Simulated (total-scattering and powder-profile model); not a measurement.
# How small crystallites broaden the lines of Eu₂Rh₅B₄

Eu₂Rh₅B₄ (space group Fmmm, No. 69); a = 5.492 Å, b = 9.914 Å and c = 11.237 Å. The lines were simulated for Cu Kα₁ radiation with everything equal but the crystallites: large ones, ones of 100 nm and 12 nm, and ones with a microstrain of 0.4 %. The left panel shows the shape that the simulation gives one line, without its neighbours; the right one shows the widths of all lines.

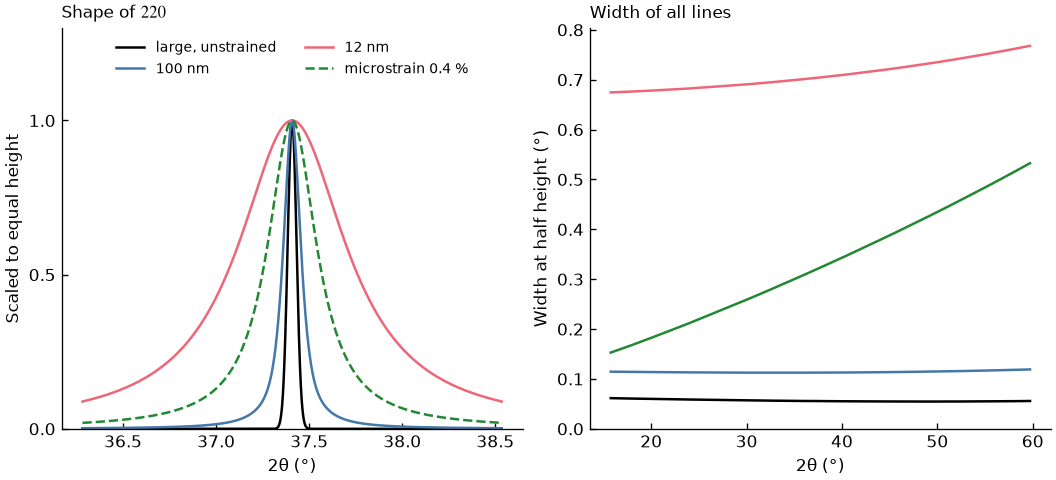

(220) at 37.4° is 0.056° wide for large, unstrained crystallites, which is the instrument's share, and 0.704° for crystallites of 12 nm. Scherrer's formula D = 0.9λ/(β cos θ), with the difference of 0.648° as β, gives 12.9 nm, close to the 12 nm put in. Microstrain, a spread of the lattice constants, broadens lines by 4ε tan θ and so acts most at high angles (0.153° to 0.533° wide over this range at 0.4 %), while the size broadens them by 1/cos θ, nearly evenly at low angles. That difference tells the two apart.
